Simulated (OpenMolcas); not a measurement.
## Multiconfigurational calculation for Cu³⁺

System: Cu³⁺, among 5 point charges of −2 e at 1.73 Å, square pyramid (C4v), axial distortion 0.87, whose field is part of the energies.
Method: state-averaged CASSCF, active space 8 electrons in the shell 3d, basis ANO-RCC-VDZP, DKH2 scalar Hamiltonian, spin-orbit coupling by RASSI with atomic mean-field integrals (OpenMolcas).

### Input file
```
&GATEWAY
Coord
1

Cu 0.0 0.0 0.0
Basis=ANO-RCC-VDZP
Group=NoSym
NoMove
AngMom=0.0 0.0 0.0
AMFI
XField
5 Angstrom 0
1.730000 0.000000 0.000000 -2.000000
0.000000 1.730000 0.000000 -2.000000
-1.730000 0.000000 0.000000 -2.000000
0.000000 -1.730000 0.000000 -2.000000
0.000000 0.000000 1.505100 -2.000000
&SEWARD
&RASSCF
FileOrb=start.orb
Symmetry=1
Spin=3
nActEl=8 0 0
Inactive=9
Ras2=5
CIRoot=10 10 1
SDav=10
CIMx=300
Iter=120 100
PrWF=0.3
OrbListing=Nothing
MaxOrb=0
>>> COPY $Project.JobIph JOB001
&RASSCF
FileOrb=start.orb
Symmetry=1
Spin=1
nActEl=8 0 0
Inactive=9
Ras2=5
CIRoot=15 15 1
SDav=15
CIMx=300
Iter=120 100
PrWF=0.3
OrbListing=Nothing
MaxOrb=0
>>> COPY $Project.JobIph JOB002
&RASSI
NrOfJobIphs=2 10 15
1 2 3 4 5 6 7 8 9 10
1 2 3 4 5 6 7 8 9 10 11 12 13 14 15
IphNames
JOB001
JOB002
EJob
SpinOrbit
DIPRint=1.0
SOCoupling=1000.0
Subsets=2
Property=9
'ANGMOM' 1 'ANGMOM' 2 'ANGMOM' 3 'MLTPL  1' 1 'MLTPL  1' 2 'MLTPL  1' 3
'AMFI' 1 'AMFI' 2 'AMFI' 3
SOProperty=3
'ANGMOM' 1 'ANGMOM' 2 'ANGMOM' 3
```

The file start.orb holds starting orbitals from an earlier step. A driver script formed the levels outside the program, from RASSI's spin-orbit matrix and the active-space energies, averaged over the components of each term or state.

Run as:
```bash
OMP_NUM_THREADS=1 MOLCAS_MEM=1689 MOLCAS_PROJECT=a pymolcas a.inp > a.log  # once for each step of the input, in one work folder
```

### Log (extracts)
```
--- SEWARD ---
Basis set label: CU.ANO-RCC...5S4P2D1F.

      Electronic valence basis set:
      ------------------
      Associated Effective Charge  29.000000 au
      Associated Actual Charge     29.000000 au
      Nuclear Model: Point charge

      Shell  nPrim  nBasis  Cartesian Spherical Contaminant
         s      21       5        X
         p      15       4        X
         d      10       2                 X
         f       6       1                 X
                  Relativistic Douglas-Kroll-Hess integrals:
                    - DKH order of Hamiltonian: 2
                    - DKH order of Properties : 0
                  Atomic mean-field integrals
--- RASSCF ---
Wave function specifications:
      -----------------------------

      Number of closed shell electrons          18
      Number of electrons in active shells       8
      Max number of holes in RAS1 space          0
      Max nr of electrons in RAS3 space          0
      Number of inactive orbitals                9
      Number of active orbitals                  5
      Number of secondary orbitals              20
      Spin quantum number                      1.0
      State symmetry                             1
Orbital specifications:
      -----------------------

      Symmetry species                           1
                                                 a
      Frozen orbitals                            0
      Inactive orbitals                          9
      Active orbitals                            5
      RAS1 orbitals                              0
      RAS2 orbitals                              5
      RAS3 orbitals                              0
      Secondary orbitals                        20
      Deleted orbitals                           0
      Number of basis functions                 34
      Number of CSFs                            10
      Number of root(s) required                10
      Iter CI   SX   CI       RASSCF       Energy    max ROT     max BLB   max BLB  Level Ln srch  Step   QN
          iter iter root      energy       change     param      element    value   shift minimum  type update
 Nr of preliminary CI iterations:   1
      Total energies have been shifted. Add                -1000.00 au
        1   1    8    0  -659.94467030    0.00E+00  -1.56E-01*  14  27 1  8.12E-01*  0.00   0.00    SX    NO
        2   1    9    0  -660.27527760   -3.31E-01*  7.41E-02    9  22 1  4.75E-01*  0.36   0.00    SX    NO
        3   1    9    0  -660.35223310   -7.70E-02* -5.36E-02    8  21 1 -2.41E-01*  0.00   0.00    SX    NO
        4   1    9    0  -660.36690567   -1.47E-02* -4.33E-02    9  22 1  1.91E-01*  0.24   0.00    SX    NO
        5   1    9    0  -660.37915036   -1.22E-02* -1.67E-02    9  22 1 -1.49E-01*  0.04   0.58    LS   YES
        6   1    8    0  -660.39335354   -1.42E-02*  6.36E-03    8  21 1 -1.68E-02*  0.11   1.09    QN   YES
        7   1    8    0  -660.39366565   -3.12E-04* -4.41E-03   12  19 1  3.79E-03*  0.12   1.36    QN   YES
        8   1    7    0  -660.39371112   -4.55E-05* -7.65E-04   12  25 1 -1.33E-03*  0.12   1.15    QN   YES
        9   1    6    0  -660.39371301   -1.89E-06*  1.17E-04   12  25 1 -2.60E-04*  0.12   1.13    QN   YES
       10   1    6    0  -660.39371307   -6.35E-08* -2.01E-05   14  27 1 -2.62E-05   0.12   1.10    QN   YES
       11   1    5    0  -660.39371308   -1.39E-09   2.53E-06   12  25 1  3.91E-06   0.12   1.08    QN   YES
      Convergence after 11 iterations
       12   1    5    0  -660.39371308   -2.50E-11   2.53E-06   12  25 1  8.64E-07   0.12   1.08    QN   YES
      Natural orbitals and occupation numbers for root  1
      sym 1:   2.000000   2.000000   1.000000   2.000000   1.000000
      Natural orbitals and occupation numbers for root  2
      sym 1:   2.000000   1.866398   1.866398   1.133602   1.133602
      Natural orbitals and occupation numbers for root  3
      sym 1:   1.866398   1.133602   2.000000   1.866398   1.133602
::    RASSCF root number  1 Total energy:  -1660.44251518
::    RASSCF root number  2 Total energy:  -1660.43489160
::    RASSCF root number  3 Total energy:  -1660.43489160
::    RASSCF root number  4 Total energy:  -1660.41927858
::    RASSCF root number  5 Total energy:  -1660.41819248
::    RASSCF root number  6 Total energy:  -1660.41304105
::    RASSCF root number  7 Total energy:  -1660.41304105
::    RASSCF root number  8 Total energy:  -1660.33812379
::    RASSCF root number  9 Total energy:  -1660.31157772
::    RASSCF root number 10 Total energy:  -1660.31157772
--- RASSCF ---
Wave function specifications:
      -----------------------------

      Number of closed shell electrons          18
      Number of electrons in active shells       8
      Max number of holes in RAS1 space          0
      Max nr of electrons in RAS3 space          0
      Number of inactive orbitals                9
      Number of active orbitals                  5
      Number of secondary orbitals              20
      Spin quantum number                      0.0
      State symmetry                             1
Orbital specifications:
      -----------------------

      Symmetry species                           1
                                                 a
      Frozen orbitals                            0
      Inactive orbitals                          9
      Active orbitals                            5
      RAS1 orbitals                              0
      RAS2 orbitals                              5
      RAS3 orbitals                              0
      Secondary orbitals                        20
      Deleted orbitals                           0
      Number of basis functions                 34
      Number of CSFs                            15
      Number of root(s) required                15
      Iter CI   SX   CI       RASSCF       Energy    max ROT     max BLB   max BLB  Level Ln srch  Step   QN
          iter iter root      energy       change     param      element    value   shift minimum  type update
 Nr of preliminary CI iterations:   1
      Total energies have been shifted. Add                -1000.00 au
        1   1    9    0  -660.29805422    0.00E+00   3.04E-03   11  24 1 -1.17E-02*  0.11   0.00    SX    NO
        2   1    9    0  -660.29814808   -9.39E-05* -2.06E-03    7  22 1 -1.17E-02*  0.09   0.00    SX    NO
        3   1    9    0  -660.29816792   -1.98E-05* -1.82E-03    7  22 1  8.11E-03*  0.10   0.00    SX    NO
        4   1    8    0  -660.29818157   -1.37E-05* -1.57E-03    7  22 1 -7.31E-03*  0.10   0.00    SX    NO
        5   1    8    0  -660.29819118   -9.61E-06* -7.26E-04    7  22 1  6.22E-03*  0.10   0.54    LS   YES
        6   1    6    0  -660.29821884   -2.77E-05*  3.37E-05   12  19 1  4.01E-05   0.10   1.00    QN   YES
        7   1    6    0  -660.29821885   -8.33E-09   2.14E-05   12  19 1  1.52E-05   0.10   1.58    QN   YES
      Convergence after  7 iterations
        8   1    6    0  -660.29821885   -1.63E-09   2.14E-05   11  24 1  2.30E-06   0.10   1.58    QN   YES
      Natural orbitals and occupation numbers for root  1
      sym 1:   1.898460   1.896335   1.716553   1.896335   0.592318
      Natural orbitals and occupation numbers for root  2
      sym 1:   2.000000   1.871658   1.128342   1.871658   1.128342
      Natural orbitals and occupation numbers for root  3
      sym 1:   1.672229   1.672229   2.000000   1.327771   1.327771
::    RASSCF root number  1 Total energy:  -1660.36233359
::    RASSCF root number  2 Total energy:  -1660.34924585
::    RASSCF root number  3 Total energy:  -1660.34571233
::    RASSCF root number  4 Total energy:  -1660.34571233
::    RASSCF root number  5 Total energy:  -1660.33173719
::    RASSCF root number  6 Total energy:  -1660.32775766
::    RASSCF root number  7 Total energy:  -1660.32007960
::    RASSCF root number  8 Total energy:  -1660.29751789
::    RASSCF root number  9 Total energy:  -1660.29751789
::    RASSCF root number 10 Total energy:  -1660.28179045
::    RASSCF root number 11 Total energy:  -1660.27829342
::    RASSCF root number 12 Total energy:  -1660.27726134
::    RASSCF root number 13 Total energy:  -1660.27726134
::    RASSCF root number 14 Total energy:  -1660.27662045
::    RASSCF root number 15 Total energy:  -1660.10444142
--- RASSI ---
SPIN-FREE ENERGIES:
  (Shifted by EMIN (a.u.) =      -1660.4425151765)

 SF State       Relative EMIN(au)   Rel lowest level(eV)    D:o, cm**(-1)      L_eff

     1             0.0000000000        0.0000000000              0.0000         3.0
     2             0.0076235778        0.2074481207           1673.1819         3.0
     3             0.0076235778        0.2074481207           1673.1819         3.0
     4             0.0232366002        0.6323001032           5099.8443         3.0
     5             0.0243227015        0.6618544244           5338.2159         2.8
     6             0.0294741245        0.8020317867           6468.8226         3.0
     7             0.0294741245        0.8020317867           6468.8226         3.0
    11             0.0801815894        2.1818521982          17597.8248         2.5
    12             0.0932693250        2.5379876285          20470.2507         2.3
    13             0.0968028476        2.6341396759          21245.7693         2.2
    14             0.0968028476        2.6341396759          21245.7693         2.2
     8             0.1043913911        2.8406344634          22911.2621         1.3
    15             0.1107779854        3.0144225496          24312.9575         2.1
    16             0.1147575191        3.1227111766          25186.3642         4.0
    17             0.1224355736        3.3316416838          26871.5024         3.7
     9             0.1309374547        3.5629896546          28737.4496         1.0
    10             0.1309374547        3.5629896546          28737.4496         1.0
    18             0.1449972886        3.9455772236          31823.2265         3.9
    19             0.1449972886        3.9455772236          31823.2265         3.9
    20             0.1607247278        4.3735426477          35275.0004         3.8
    21             0.1642217564        4.4687016426          36042.5094         3.9
    22             0.1652538402        4.4967860751          36269.0257         3.9
    23             0.1652538402        4.4967860751          36269.0257         3.9
    24             0.1658947265        4.5142254802          36409.6840         3.9
    25             0.3380737520        9.1994554446          74198.6121         0.1
     Dipole printing threshold changed to   1.00000000E+00

++ Dipole transition strengths (spin-free states):
   -----------------------------------------------
     for osc. strength at least  1.00000000E+00

  ( Max oscillator strength is only    3.1907315925411243E-005 )
--
Eigenvalues of complex Hamiltonian:
   -----------------------------------
  (Shifted by EMIN (a.u.) =      -1660.4425151765)

 SO State       Relative EMIN(au)   Rel lowest level(eV)    D:o, cm**(-1)     J-value

     1            -0.0027068860        0.0000000000              0.0000         3.2
     2            -0.0025659730        0.0038344371             30.9268         2.9
     3            -0.0025659730        0.0038344371             30.9268         2.9
     4             0.0023032764        0.1363334644           1099.6035         2.0
     5             0.0027234559        0.1477671297           1191.8223         1.8
     6             0.0086712835        0.3096157635           2497.2195         1.9
     7             0.0086712835        0.3096157635           2497.2195         1.9
     8             0.0107618828        0.3665038694           2956.0531         2.3
     9             0.0132748332        0.4348847346           3507.5819         1.5
    10             0.0197444565        0.6109321525           4927.5001         3.3
    11             0.0199983293        0.6178403838           4983.2188         3.6
    12             0.0201645772        0.6223642191           5019.7060         3.4
    13             0.0201645772        0.6223642191           5019.7060         3.4
    14             0.0243306435        0.7357286563           5934.0518         2.7
    15             0.0243306435        0.7357286563           5934.0518         2.7
    16             0.0298958815        0.8871664972           7155.4804         2.8
    17             0.0302953681        0.8980370819           7243.1575         2.4
    18             0.0331655030        0.9761374308           7873.0793         1.9
    19             0.0331655030        0.9761374308           7873.0793         1.9
    20             0.0333289453        0.9805849242           7908.9508         1.6
    21             0.0333795668        0.9819624036           7920.0609         2.0
    22             0.0804389783        2.2625142274          18248.4079         1.9
    23             0.0930551799        2.6058185624          21017.3441         1.4
    24             0.0944701754        2.6443225518          21327.8997         1.9
    25             0.0944701754        2.6443225517          21327.8997         1.9
    26             0.1044729201        2.9165111020          23523.2484         1.9
    27             0.1067699293        2.9790159044          24027.3837         1.6
    28             0.1067699293        2.9790159043          24027.3837         1.6
    29             0.1091536414        3.0438800169          24550.5480         1.2
    30             0.1149273871        3.2009916397          25817.7387         1.6
    31             0.1226345180        3.4107133566          27509.2584         1.6
    32             0.1294791106        3.5969642078          29011.4729         1.1
    33             0.1307380252        3.6312210198          29287.7727         1.1
    34             0.1314030081        3.6493161261          29433.7196         1.3
    35             0.1314030081        3.6493161261          29433.7196         1.3
    36             0.1330984335        3.6954510033          29805.8224         1.0
    37             0.1333206303        3.7014972845          29854.5890         0.9
    38             0.1452214955        4.0253363262          32466.5270         2.8
    39             0.1452214955        4.0253363262          32466.5270         2.8
    40             0.1610437532        4.4558818914          35939.1112         3.3
    41             0.1644274352        4.5479565673          36681.7435         3.4
Weights of the five most important spin-orbit-free states for each spin-orbit state.

 SO State  Total energy (au)           Spin-free states, spin, and weights
 -------------------------------------------------------------------------------------------------------
    1        -0.002707       1 1.0  0.8422    2 1.0  0.0724    3 1.0  0.0724    7 1.0  0.0061    6 1.0  0.0061
    2        -0.002566       1 1.0  0.8316    2 1.0  0.0735    3 1.0  0.0662    4 1.0  0.0253    5 1.0  0.0017
    3        -0.002566       1 1.0  0.8316    3 1.0  0.0735    2 1.0  0.0662    4 1.0  0.0253    5 1.0  0.0017
    4         0.002303       3 1.0  0.4845    2 1.0  0.4845    5 1.0  0.0168    6 1.0  0.0061    7 1.0  0.0061
    5         0.002723       3 1.0  0.4886    2 1.0  0.4886    7 1.0  0.0108    6 1.0  0.0108   16 0.0  0.0012
    6         0.008671       3 1.0  0.8307    1 1.0  0.1350    5 1.0  0.0255    4 1.0  0.0064   13 0.0  0.0013
    7         0.008671       2 1.0  0.8307    1 1.0  0.1350    5 1.0  0.0255    4 1.0  0.0064   14 0.0  0.0013
    8         0.010762       2 1.0  0.4740    3 1.0  0.4740    6 1.0  0.0227    7 1.0  0.0227    4 1.0  0.0038
    9         0.013275       2 1.0  0.4092    3 1.0  0.4092    1 1.0  0.1546    7 1.0  0.0121    6 1.0  0.0121
   10         0.019744       4 1.0  0.7549    7 1.0  0.1094    6 1.0  0.1094    3 1.0  0.0126    2 1.0  0.0126
   11         0.019998       5 1.0  0.6891    6 1.0  0.1524    7 1.0  0.1524   11 0.0  0.0033    2 1.0  0.0011
   12         0.020165       4 1.0  0.4048    5 1.0  0.2633    7 1.0  0.1564    6 1.0  0.1469    1 1.0  0.0141
```

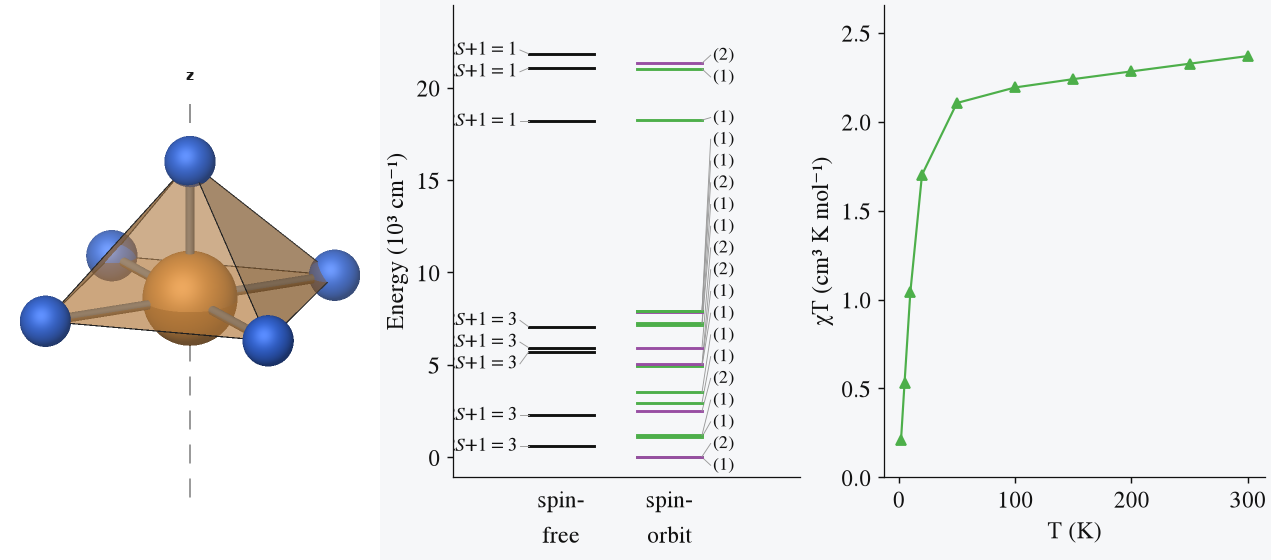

Fig. 1: Cu³⁺ (3d⁸) among 5 point charges of −2 e at 1.73 Å, arranged as: square pyramid (C4v), axial distortion 0.87, with its levels and susceptibility. Labels give the representation in O, Td, D4 or D3 as the site allows (double group for half-integer spin) where it could be assigned and, in brackets, the degeneracy; spin-free states, where drawn, share the zero of the spin-orbit levels. Powder susceptibility by Van Vleck's formula. The ground level is non-degenerate, 100 % from states of spin multiplicity 3. The next level lies at 31 cm⁻¹. χT is 0.212 cm³ K mol⁻¹ at 2 K and 2.37 at 300 K, an effective moment of 4.35 μB.

### Key numbers

- outcome: converged
- energy of the lowest spin-free term: −1660.44252 hartree
- energy of the lowest spin-orbit level: −1660.44522 hartree
- largest spread among components of a term: 0.0 cm⁻¹
- hardware: 1 thread of Arm Neoverse N1, 24 GiB of memory available, shared host
- wall time: 8 s

### Remarks

Without dynamic correlation the splittings between terms come out too large, often by 20 to 50 %. To bear in mind: point charges lack covalency, field too small at true ligand charges.
